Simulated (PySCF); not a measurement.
# MN12-L-D3(BJ)/cc-pCVDZ (Coulomb fitting set) run of [BCl2]+ (SMILES Cl[B+]Cl)

What is the vertical singlet–triplet gap of [BCl2]+ at MN12-L-D3(BJ)/cc-pCVDZ (Coulomb fitting set)? The job is set up through a Python script.

The calculation is run with PySCF 2.14.0.

3 further runs of the same task are left out: 3 set aside as unsound or not needed.

### Step 1. The structure to begin with

[BCl2]+ has 3 atoms, charge +1, and is taken as a singlet. As SMILES, `Cl[B+]Cl`. Geometry: relaxed at GFN2-xTB.

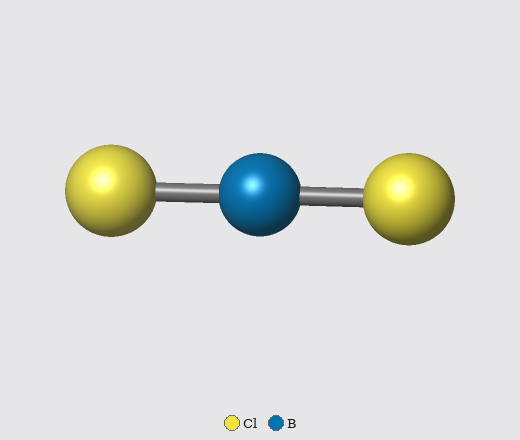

The structure, seen from a chosen angle (chlorine yellow, boron blue).

### Step 2. A single-point energy at MN12-L-D3(BJ)/cc-pCVDZ (Coulomb fitting set)

Input file calc.py:

```python
from pyscf import gto, dft

system = gto.M(
    atom=[
    ('Cl', (-1.238380, 0.766480, -0.591300)),
    ('B', (0.000740, 0.001360, 0.000550)),
    ('Cl', (1.237640, -0.767840, 0.590740)),
],
    basis='cc-pcvdz',
    verbose=4,
    charge=1,
    max_memory=1860,
)

ks = dft.RKS(system, xc='mn12-l')
ks = ks.density_fit(auxbasis='def2-universal-jfit')
ks.disp = 'd3bj'
ks.kernel()

energy = ks.e_tot
print('Final energy', energy)
ks.analyze()
```

The run is started by

```console
$ OMP_NUM_THREADS=1 python calc.py
```

Output:

```text
PySCF version 2.14.0

[INPUT] num. atoms = 3
[INPUT] num. electrons = 38
[INPUT] charge = 1
[INPUT] spin (= nelec alpha-beta = 2S) = 0
[INPUT] symmetry False subgroup None
[INPUT] Mole.unit = angstrom
[INPUT] Symbol           X                Y                Z      unit          X                Y                Z       unit  Magmom
[INPUT]  1 Cl    -1.238380000000   0.766480000000  -0.591300000000 AA   -2.340199038139   1.448437279957  -1.117395057455 Bohr   0.0
[INPUT]  2 B      0.000740000000   0.001360000000   0.000550000000 AA    0.001398397332   0.002570027529   0.001039349369 Bohr   0.0
[INPUT]  3 Cl     1.237640000000  -0.767840000000   0.590740000000 AA    2.338800640807  -1.451007307486   1.116336810826 Bohr   0.0

nuclear repulsion = 105.883521913253
number of shells = 23
number of NR pGTOs = 130
number of NR cGTOs = 72
basis = cc-pcvdz
ecp = {}

******** <class 'pyscf.df.df_jk.DFRKS'> ********
method = DFRKS
initial guess = minao
damping factor = 0
level_shift factor = 0
DIIS = <class 'pyscf.scf.diis.CDIIS'>
diis_start_cycle = 1
diis_space = 8
diis_damp = 0
SCF conv_tol = 1e-09
SCF conv_tol_grad = None
SCF max_cycles = 50
direct_scf = False
XC library pyscf.dft.libxc version 7.0.0
    S. Lehtola, C. Steigemann, M. J.T. Oliveira, and M. A.L. Marques.,  SoftwareX 7, 1–5 (2018)
XC functionals = mn12-l
    R. Peverati and D. G. Truhlar.,  Phys. Chem. Chem. Phys. 14, 13171 (2012)
    R. Peverati and D. G. Truhlar.,  Phys. Chem. Chem. Phys. 14, 13171 (2012)
radial grids:
    Treutler-Ahlrichs [JCP 102, 346 (1995); DOI:10.1063/1.469408] (M4) radial grids

becke partition: Becke, JCP 88, 2547 (1988); DOI:10.1063/1.454033
pruning grids: <function nwchem_prune>
grids dens level: 3
symmetrized grids: False
atomic radii adjust function: <function treutler_atomic_radii_adjust>
small_rho_cutoff = 0
Set gradient conv threshold to 3.16228e-05
Initial guess from minao.
tot grids = 51808
Calc dispersion correction with DFTD3.
Parameters: xc=mn12-l, version=d3bj, atm=False
init E= -945.712868564589
  HOMO = -0.371683726357691  LUMO = -0.0642862033638043  gap/eV = 8.36471
cycle= 1 E= -944.850853830807  delta_E= 0.862  |g|= 0.268  |ddm|= 1.86
  HOMO = -0.626021997129521  LUMO = -0.349001238778197  gap/eV = 7.53812
cycle= 2 E= -944.844987756787  delta_E= 0.00587  |g|= 0.281  |ddm|= 0.495
  HOMO = -0.6136563112019  LUMO = -0.31035133195279  gap/eV = 8.25335
cycle= 3 E= -944.865412792308  delta_E= -0.0204  |g|= 0.122  |ddm|= 0.293
  HOMO = -0.605567963159055  LUMO = -0.30952228241774  gap/eV = 8.05581
cycle= 4 E= -944.868247187117  delta_E= -0.00283  |g|= 0.0104  |ddm|= 0.0756
  HOMO = -0.605079678044857  LUMO = -0.308556005390106  gap/eV = 8.06882
cycle= 5 E= -944.868257049592  delta_E= -9.86e-06  |g|= 0.00315  |ddm|= 0.005
  HOMO = -0.605052927319516  LUMO = -0.308829122061134  gap/eV = 8.06066
cycle= 6 E= -944.868259586107  delta_E= -2.54e-06  |g|= 0.000239  |ddm|= 0.0025
  HOMO = -0.60510514425179  LUMO = -0.308863254510614  gap/eV = 8.06115
cycle= 7 E= -944.868259595428  delta_E= -9.32e-09  |g|= 4.44e-05  |ddm|= 0.0002
  HOMO = -0.605097701201158  LUMO = -0.308859115117591  gap/eV = 8.06106
cycle= 8 E= -944.868259595806  delta_E= -3.78e-10  |g|= 1.36e-05  |ddm|= 4.15e-05
  HOMO = -0.605098011507292  LUMO = -0.308859333146418  gap/eV = 8.06107
Extra cycle  E= -944.868259595748  delta_E= 5.82e-11  |g|= 2.02e-05  |ddm|= 2.86e-05
converged SCF energy = -944.868259595748
Final energy -944.8682595957478
**** SCF Summaries ****
Total Energy =                        -944.868259595747759
Nuclear Repulsion Energy =             105.883521913253304
One-electron Energy =                -1502.372344554776419
Two-electron Energy =                  451.621359886908465
Two-electron Coulomb Energy =          511.804832081251959
DFT Exchange-Correlation Energy =      -60.183472194343480
HOMO-LUMO gap [eV] =                     8.061065030932371
Empirical Dispersion Energy =           -0.000796841133190
**** MO energy ****
MO #1   energy= -103.184269045202  occ= 2
MO #2   energy= -103.184195458491  occ= 2
MO #3   energy= -9.60592086202554  occ= 2
MO #4   energy= -9.60582111349597  occ= 2
MO #5   energy= -7.41740806003289  occ= 2
MO #6   energy= -7.3186515995124   occ= 2
MO #7   energy= -7.31850909258829  occ= 2
MO #8   energy= -7.30973028113682  occ= 2
MO #9   energy= -7.30971778753719  occ= 2
MO #10  energy= -7.30964417100307  occ= 2
MO #11  energy= -7.30963272180401  occ= 2
MO #12  energy= -1.1688585826825   occ= 2
MO #13  energy= -1.15226664473199  occ= 2
MO #14  energy= -0.770980253072345 occ= 2
MO #15  energy= -0.728189773131689 occ= 2
MO #16  energy= -0.657090291943743 occ= 2
MO #17  energy= -0.657077419863486 occ= 2
MO #18  energy= -0.605112044024112 occ= 2
MO #19  energy= -0.605098011507292 occ= 2
MO #20  energy= -0.308859333146418 occ= 0
MO #21  energy= -0.308851773105211 occ= 0
MO #22  energy= -0.21182147583367  occ= 0
MO #23  energy= -0.0445978075716589 occ= 0
MO #24  energy= -0.0187290548131713 occ= 0
MO #25  energy= 0.0239962678812624 occ= 0
MO #26  energy= 0.0489547327385675 occ= 0
MO #27  energy= 0.0489587558769824 occ= 0
MO #28  energy= 0.17073388504495   occ= 0
MO #29  energy= 0.170753465434065  occ= 0
MO #30  energy= 0.226890158055134  occ= 0
MO #31  energy= 0.263996389794205  occ= 0
MO #32  energy= 0.264002695095392  occ= 0
MO #33  energy= 0.371546392198307  occ= 0
MO #34  energy= 0.371562175848031  occ= 0
MO #35  energy= 0.398748887771657  occ= 0
MO #36  energy= 0.398775079968056  occ= 0
MO #37  energy= 0.42523947397963   occ= 0
MO #38  energy= 0.425265651468938  occ= 0
MO #39  energy= 0.470766426186337  occ= 0
MO #40  energy= 0.564439503704861  occ= 0
MO #41  energy= 0.605064505523278  occ= 0
MO #42  energy= 0.605093006091093  occ= 0
MO #43  energy= 0.63758325372345   occ= 0
MO #44  energy= 0.637611419696762  occ= 0
MO #45  energy= 0.918978963731654  occ= 0
MO #46  energy= 1.06865977037357   occ= 0
MO #47  energy= 1.20333104544944   occ= 0
MO #48  energy= 1.20338071776189   occ= 0
MO #49  energy= 1.27984166709301   occ= 0
MO #50  energy= 1.54351879203261   occ= 0
MO #51  energy= 11.4018758793529   occ= 0
MO #52  energy= 11.4019128155853   occ= 0
MO #53  energy= 11.4117739138984   occ= 0
MO #54  energy= 11.4118105508616   occ= 0
MO #55  energy= 11.5007415522865   occ= 0
MO #56  energy= 11.6950949677347   occ= 0
MO #57  energy= 13.9789391690302   occ= 0
MO #58  energy= 15.4032903695033   occ= 0
MO #59  energy= 15.4033714729743   occ= 0
MO #60  energy= 15.4070381512895   occ= 0
MO #61  energy= 15.4070591231538   occ= 0
MO #62  energy= 15.4114998102341   occ= 0
MO #63  energy= 15.4115207352305   occ= 0
MO #64  energy= 15.4127216201228   occ= 0
MO #65  energy= 15.4587071313141   occ= 0
MO #66  energy= 15.4587928480025   occ= 0
MO #67  energy= 15.5118652291576   occ= 0
MO #68  energy= 15.7594843715135   occ= 0
MO #69  energy= 15.7594949690276   occ= 0
MO #70  energy= 16.6777984007869   occ= 0
MO #71  energy= 19.2492431452614   occ= 0
MO #72  energy= 19.2956983886221   occ= 0
 ** Mulliken pop on meta-lowdin orthogonal AOs  **
 ** Mulliken pop  **
pop of  0 Cl 1s           1.99998
pop of  0 Cl 2s           1.99930
pop of  0 Cl 3s           1.73114
pop of  0 Cl 4s           0.00599
pop of  0 Cl 5s           0.00039
pop of  0 Cl 2px          1.99964
pop of  0 Cl 2py          1.99967
pop of  0 Cl 2pz          1.99968
pop of  0 Cl 3px          1.53527
pop of  0 Cl 3py          1.65163
pop of  0 Cl 3pz          1.68001
pop of  0 Cl 4px          0.00728
pop of  0 Cl 4py          0.00549
pop of  0 Cl 4pz          0.00505
pop of  0 Cl 5px          0.00200
pop of  0 Cl 5py          0.00159
pop of  0 Cl 5pz          0.00149
pop of  0 Cl 3dxy         0.00564
pop of  0 Cl 3dyz         0.00207
pop of  0 Cl 3dz^2        0.00240
pop of  0 Cl 3dxz         0.00444
pop of  0 Cl 3dx2-y2      0.00417
pop of  0 Cl 4dxy         0.00272
pop of  0 Cl 4dyz         0.00097
pop of  0 Cl 4dz^2        0.00111
pop of  0 Cl 4dxz         0.00211
pop of  0 Cl 4dx2-y2      0.00192
pop of  1 B 1s            1.99990
pop of  1 B 2s            0.72001
pop of  1 B 3s            0.02052
pop of  1 B 4s            0.00010
pop of  1 B 2px           0.72362
pop of  1 B 2py           0.59327
pop of  1 B 2pz           0.56028
pop of  1 B 3px           0.02283
pop of  1 B 3py           0.01488
pop of  1 B 3pz           0.01286
pop of  1 B 4px           0.00006
pop of  1 B 4py           0.00005
pop of  1 B 4pz           0.00005
pop of  1 B 3dxy          0.00560
pop of  1 B 3dyz          0.00298
pop of  1 B 3dz^2         0.00395
pop of  1 B 3dxz          0.00566
pop of  1 B 3dx2-y2       0.00736
pop of  2 Cl 1s           1.99998
pop of  2 Cl 2s           1.99930
pop of  2 Cl 3s           1.73095
pop of  2 Cl 4s           0.00599
pop of  2 Cl 5s           0.00039
pop of  2 Cl 2px          1.99964
pop of  2 Cl 2py          1.99967
pop of  2 Cl 2pz          1.99968
pop of  2 Cl 3px          1.53628
pop of  2 Cl 3py          1.65020
pop of  2 Cl 3pz          1.68024
pop of  2 Cl 4px          0.00728
pop of  2 Cl 4py          0.00552
pop of  2 Cl 4pz          0.00506
pop of  2 Cl 5px          0.00200
pop of  2 Cl 5py          0.00160
pop of  2 Cl 5pz          0.00149
pop of  2 Cl 3dxy         0.00566
pop of  2 Cl 3dyz         0.00208
pop of  2 Cl 3dz^2        0.00241
pop of  2 Cl 3dxz         0.00443
pop of  2 Cl 3dx2-y2      0.00417
pop of  2 Cl 4dxy         0.00273
pop of  2 Cl 4dyz         0.00098
pop of  2 Cl 4dz^2        0.00111
pop of  2 Cl 4dxz         0.00210
pop of  2 Cl 4dx2-y2      0.00192
 ** Mulliken atomic charges  **
charge of    0Cl =      0.34683
charge of    1B =      0.30602
charge of    2Cl =      0.34715

WARN: System has nonzero charge 1; the dipole moment is origin-dependent.
Location of origin: [0. 0. 0.]

Dipole moment(X, Y, Z, Debye):  0.00275,  0.00161,  0.00166
```

Run time: 6.3 s. Hardware: 1 thread of Arm Neoverse V1, shared host; peak memory 0.29 GiB.

(Part 1 of 2 ends here.)
